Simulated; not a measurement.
# C4H7NO: single points with varied inputs, part 2 of 2

Gaussian basis; the settings change from run to run. The steps go on from the part before.

### Step 7. wB97M-V/def2-TZVP

Options: atoms shaken by 0.08 Å.

The input, in.yaml:

```yaml
crystal:
  periodic: [false, false, false]
  atoms:
    - {symbol: C, position_ang: [-0.248091, -1.575574, 0.733053]}
    - {symbol: C, position_ang: [0.672384, -1.061507, -0.429452]}
    - {symbol: O, position_ang: [0.003560, 0.247389, -0.879992]}
    - {symbol: C, position_ang: [-0.088185, 1.317108, 0.011084]}
    - {symbol: C, position_ang: [-0.459418, 2.473386, -0.569088]}
    - {symbol: N, position_ang: [-0.855885, 3.641383, -1.159076]}
    - {symbol: H, position_ang: [0.207124, -2.639446, 0.762198]}
    - {symbol: H, position_ang: [-1.133696, -1.928878, 0.077917]}
    - {symbol: H, position_ang: [-0.358994, -1.163053, 1.438427]}
    - {symbol: H, position_ang: [1.444620, -0.589360, 0.046284]}
    - {symbol: H, position_ang: [0.755002, -1.423161, -1.270681]}
    - {symbol: H, position_ang: [-0.806865, 1.069721, 0.902977]}
    - {symbol: H, position_ang: [0.996134, 1.524131, 0.445184]}
basis:
  gaussian: {orbitals: def2-TZVP}
hamiltonian: {xc: {name: wB97M-V}}
output: {forces: true}
```

Started as:

```bash
dft run in.yaml --threads 4 --pin off --events-out ev --progress --plain --max-ram 10444MiB
```

Output (excerpt; [...] marks lines left out):

```text
Functional definition: wB97M-V
  name "wB97M-V"
  cite "Mardirossian & Head-Gordon, J. Chem. Phys. 144, 214110 (2016) doi:10.1063/1.4952647"
  cite "Becke, J. Chem. Phys. 107, 8554 (1997) doi:10.1063/1.475007"
  cite "Vydrov & Van Voorhis, J. Chem. Phys. 133, 244103 (2010) doi:10.1063/1.3521275"
  # Of w^i u^j: cxij and so on, Table III.
[...]
  gx(w, u) = 1 - cx + cx01*u + cx10*w
  gss(w, u) = css00 + css04*u^4 + css10*w + css20*w^2 + css43*w^4*u^3
  gos(w, u) = cos00 + cos10*w + (cos20 + cos21*u)*w^2 + (cos60 + cos61*u)*w^6
[...]
      + integral(e_c_pw_mod_opposite_spin*gos(b97_w_opposite, b97_u_opposite)) + vv10(b, c)
1334 factors; their error is unknown
360 factors; integrals over basis functions are off by at most 1.1e-5 eV
[...]
Atom 3 at    -0.088185     1.317108     0.011084 Å, force     2.752212    -4.834939     4.168738 eV/Å
Atom 4 at    -0.459418     2.473386    -0.569088 Å, force    -5.716960    15.973462    -8.423685 eV/Å
Atom 5 at    -0.855885     3.641383    -1.159076 Å, force     4.140460   -12.053744     6.157882 eV/Å
Atom 6 at     0.207124    -2.639446     0.762198 Å, force    -0.564929     1.410167     1.351792 eV/Å
Atom 7 at    -1.133696    -1.928878     0.077917 Å, force     0.412871     1.193423     1.835000 eV/Å
Atom 8 at    -0.358994    -1.163053     1.438427 Å, force    -2.521714    10.256617    17.063842 eV/Å
Atom 9 at     1.444620    -0.589360     0.046284 Å, force     3.313376     0.044950     0.661044 eV/Å
Atom 10 at     0.755002    -1.423161    -1.270681 Å, force     1.112716    -4.912693    -7.862043 eV/Å
Atom 11 at    -0.806865     1.069721     0.902977 Å, force     1.197878     0.553824    -1.227598 eV/Å
Atom 12 at     0.996134     1.524131     0.445184 Å, force    -1.822161    -0.298684    -0.239183 eV/Å
Dipole moment:     0.374781    -0.958650     0.567742 e Å
```

Wall time 9.5 s (4 threads of Arm Neoverse V2, shared host); peak memory 0.76 GiB.

Largest force 26.944 eV/Å, dipole 5.65 D.

### Step 8. wB97X/def2-TZVPD

This run has multiplicity 3.

The input, in.yaml:

```yaml
crystal:
  periodic: [false, false, false]
  atoms:
    - {symbol: C, position_ang: [-0.260213, -1.652579, 0.552072]}
    - {symbol: C, position_ang: [0.607247, -0.890381, -0.426706]}
    - {symbol: O, position_ang: [0.007335, 0.294121, -0.918469]}
    - {symbol: C, position_ang: [-0.066551, 1.311824, 0.034025]}
    - {symbol: C, position_ang: [-0.512207, 2.543475, -0.609278]}
    - {symbol: N, position_ang: [-0.862785, 3.528934, -1.083025]}
    - {symbol: H, position_ang: [0.217195, -2.602367, 0.803997]}
    - {symbol: H, position_ang: [-1.236421, -1.865685, 0.112115]}
    - {symbol: H, position_ang: [-0.411932, -1.107799, 1.486599]}
    - {symbol: H, position_ang: [1.581138, -0.648890, 0.023906]}
    - {symbol: H, position_ang: [0.796002, -1.495082, -1.315278]}
    - {symbol: H, position_ang: [-0.772980, 1.081931, 0.843467]}
    - {symbol: H, position_ang: [0.914173, 1.502498, 0.496563]}
basis:
  gaussian: {orbitals: def2-TZVPD}
magnetization: {spin_polarized: true, initial_magnetization: 2}
hamiltonian: {xc: {name: wB97X}}
```

The command is unchanged.

Output (excerpt; [...] marks lines left out):

```text
Functional definition: wB97X
  name "wB97X"
  cite "Chai & Head-Gordon, J. Chem. Phys. 128, 084106 (2008) doi:10.1063/1.2834918"
  cite "Becke, J. Chem. Phys. 107, 8554 (1997) doi:10.1063/1.475007"
[...]
  # The coefficients of nought are those of the uniform gas.
[...]
      + exact_x_lr(omega)
[...]
      + integral(e_c_pw_opposite_spin*poly(b97_u_opposite, 1, cos1, cos2, cos3, cos4))
1416 factors; their error is unknown
522 factors; integrals over basis functions are off by at most 1.1e-5 eV
[...]
mean field -7792.49625142 eV, -286.3689552960 hartree, gradient 4.2e-6 eV, S^2 2.007098; 12 other end points of the search recorded, 0 dependent functions left out
reference -7792.49620956 eV, -286.3689537577 hartree; 24, 22 occupied and 264, 266 virtual orbitals, 1416 factors
Total energy: -7792.49620956 eV, -286.3689537577 hartree
```

Run time: 3 min. Hardware: 4 threads of Arm Neoverse V2, shared host; peak memory 1.9 GiB.

⟨S²⟩ 2.007.

### Step 9. B3LYP/aug-pcseg-2

Options: D4 dispersion.

in.yaml, as its differences from that of step 8:

```diff
@@ -17,4 +17,4 @@
 basis:
-  gaussian: {orbitals: def2-TZVPD}
-magnetization: {spin_polarized: true, initial_magnetization: 2}
-hamiltonian: {xc: {name: wB97X}}
+  gaussian: {orbitals: aug-pcseg-2}
+hamiltonian: {xc: {name: B3LYP}, dispersion: d4}
+output: {forces: true}
```

The command is unchanged.

Output (excerpt; [...] marks lines left out):

```text
Functional definition: B3LYP
  name "B3LYP"
  cite "Stephens, Devlin, Chabalowski & Frisch, J. Phys. Chem. 98, 11623 (1994) doi:10.1021/j100096a001"
  cite "Becke, Phys. Rev. A 38, 3098 (1988) doi:10.1103/PhysRevA.38.3098"
  cite "Lee, Yang & Parr, Phys. Rev. B 37, 785 (1988) doi:10.1103/PhysRevB.37.785"
  cite "Vosko, Wilk & Nusair, Can. J. Phys. 58, 1200 (1980) doi:10.1139/p80-159"
[...]
1618 factors; their error is unknown
[...]
mean field -7801.41561429 eV, -286.6967358358 hartree, gradient 5.1e-5 eV, S^2 0.000000; 0 other end points of the search recorded, 0 dependent functions left out
[...]
reference -7801.41596062 eV, -286.6967485631 hartree; 23, 23 occupied and 414, 414 virtual orbitals, 1618 factors
Total energy: -7801.77416546 eV, -286.7099123483 hartree
Atom 0 at    -0.260213    -1.652579     0.552072 Å, force    -0.134257    -0.133107     0.160201 eV/Å
[...]
Atom 3 at    -0.066551     1.311824     0.034025 Å, force    -0.017517     0.258636     0.311662 eV/Å
Atom 4 at    -0.512207     2.543475    -0.609278 Å, force    -0.046371     0.124980    -0.056214 eV/Å
Atom 5 at    -0.862785     3.528934    -1.083025 Å, force    -0.001092     0.002840    -0.003623 eV/Å
Atom 6 at     0.217195    -2.602367     0.803997 Å, force    -0.030210     0.047229    -0.009535 eV/Å
Atom 7 at    -1.236421    -1.865685     0.112115 Å, force     0.050486     0.005313     0.034418 eV/Å
Atom 8 at    -0.411932    -1.107799     1.486599 Å, force     0.002325    -0.040880    -0.055708 eV/Å
Atom 9 at     1.581138    -0.648890     0.023906 Å, force    -0.058881    -0.014761    -0.037207 eV/Å
Atom 10 at     0.796002    -1.495082    -1.315278 Å, force    -0.001452     0.038416     0.066661 eV/Å
Atom 11 at    -0.772980     1.081931     0.843467 Å, force     0.062778     0.001642    -0.048926 eV/Å
Atom 12 at     0.914173     1.502498     0.496563 Å, force    -0.061094    -0.032745    -0.021131 eV/Å
Dipole moment:     0.330535    -0.814378     0.578046 e Å
```

Wall time 14 s (4 threads of Arm Neoverse V2, shared host); peak memory 2.1 GiB.

Largest force 0.431 eV/Å, dipole 5.05 D.

### Step 10. r2SCAN0/def2-mTZVP

This run has D4 dispersion.

in.yaml, as its differences from that of step 9:

```diff
@@ -17,4 +17,4 @@
 basis:
-  gaussian: {orbitals: aug-pcseg-2}
-hamiltonian: {xc: {name: B3LYP}, dispersion: d4}
+  gaussian: {orbitals: def2-mTZVP}
+hamiltonian: {xc: {name: r2SCAN0}, dispersion: d4}
 output: {forces: true}
```

Launched as before.

Output (excerpt; [...] marks lines left out):

```text
Functional definition: r2SCAN0
  name "r2SCAN0"
  cite "Bursch, Neugebauer, Ehlert & Grimme, J. Chem. Phys. 156, 134105 (2022) doi:10.1063/5.0086040"
  cite "Furness, Kaplan, Ning, Perdew & Sun, J. Phys. Chem. Lett. 11, 8208 (2020) doi:10.1021/acs.jpclett.0c02405"
  cite "Furness, Kaplan, Ning, Perdew & Sun, J. Phys. Chem. Lett. 11, 9248 (2020) doi:10.1021/acs.jpclett.0c03077"
  parent r2scan
[...]
1322 factors; integrals over basis functions are off by at most 9.4e-4 eV
[...]
mean field -7794.94938471 eV, -286.4591062817 hartree, gradient 6.6e-5 eV, S^2 0.000000; 0 other end points of the search recorded, 0 dependent functions left out
[...]
reference -7794.94939462 eV, -286.4591066458 hartree; 23, 23 occupied and 117, 117 virtual orbitals, 1322 factors
Total energy: -7795.01778357 eV, -286.4616198933 hartree
[...]
Atom 3 at    -0.066551     1.311824     0.034025 Å, force     0.005555     0.043342     0.163974 eV/Å
Atom 4 at    -0.512207     2.543475    -0.609278 Å, force    -0.051632     0.150133    -0.079708 eV/Å
Atom 5 at    -0.862785     3.528934    -1.083025 Å, force     0.085711    -0.242453     0.113415 eV/Å
Atom 6 at     0.217195    -2.602367     0.803997 Å, force    -0.066110     0.126163    -0.037275 eV/Å
Atom 7 at    -1.236421    -1.865685     0.112115 Å, force     0.133484     0.036270     0.062711 eV/Å
Atom 8 at    -0.411932    -1.107799     1.486599 Å, force     0.018372    -0.084253    -0.123522 eV/Å
Atom 9 at     1.581138    -0.648890     0.023906 Å, force    -0.125172    -0.036184    -0.066442 eV/Å
Atom 10 at     0.796002    -1.495082    -1.315278 Å, force    -0.028187     0.085505     0.133167 eV/Å
Atom 11 at    -0.772980     1.081931     0.843467 Å, force     0.105906     0.037078    -0.124097 eV/Å
Atom 12 at     0.914173     1.502498     0.496563 Å, force    -0.143442    -0.027102    -0.061433 eV/Å
Dipole moment:     0.337980    -0.819782     0.589261 e Å
```

It took 3.4 s on 4 threads of Arm Neoverse V2, shared host.

Largest force 0.281 eV/Å, dipole 5.11 D.

### Step 11. All runs side by side

```csv
level,charge,multiplicity,geometry,functions,energy (eV),time
rPW86-PBE/ANO-RCC-VTZP,0,1,shaken,278,-7819.914,14 s
CAM-B3LYP/def2-mTZVPP,0,1,relaxed,159,-7797.078,1.5 s
r2SCAN0/def2-SVP,0,1,relaxed,119,-7786.623,2.6 s
PBE0/ANO-RCC-VTZP,0,1,relaxed,278,-7796.357,83 s
B2GP-PLYP/def2-SVPD,1,2,relaxed,179,-7772.405,24 s
wB97M-V/def2-TZVP,0,1,shaken,228,-7791.378,9.5 s
wB97X/def2-TZVPD,0,3,relaxed,288,-7792.496,3 min
B3LYP/aug-pcseg-2,0,1,relaxed,437,-7801.774,14 s
r2SCAN0/def2-mTZVP,0,1,relaxed,140,-7795.018,3.4 s
```

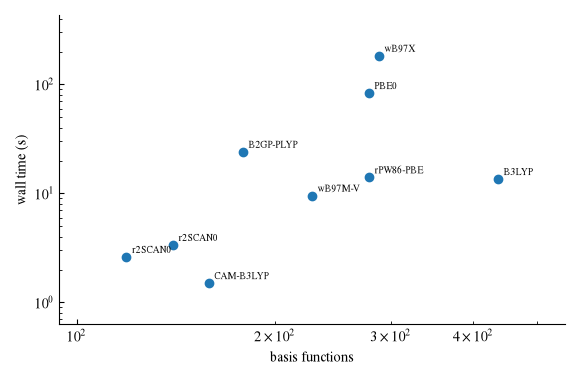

Wall time against the number of basis functions (shared host).

### Step 12. What came out

What follows sums up all 2 parts.

```
                                         quantity                         value
                                             runs                             9
                                         quickest  CAM-B3LYP/def2-mTZVPP, 1.5 s
                                          slowest       wB97X/def2-TZVPD, 3 min
spread of total energies, same state and geometry                       15.2 eV
                  dipole, same state and geometry                4.96 to 5.11 D
```

wB97X/def2-TZVPD took 122 times as long as CAM-B3LYP/def2-mTZVPP. The jobs differ in tasks and options as well as level. The totals spread over 15 eV; they can't be compared across methods or bases. At the PBE0-D4/def2-TZVP geometry and in the same state, runs without warnings or point charges leave forces up to 0.46 eV/Å (r2SCAN0/def2-SVP), against 26.9 eV/Å where the atoms were moved. At that geometry and state the dipole changes by 3 % between the lowest and highest value.
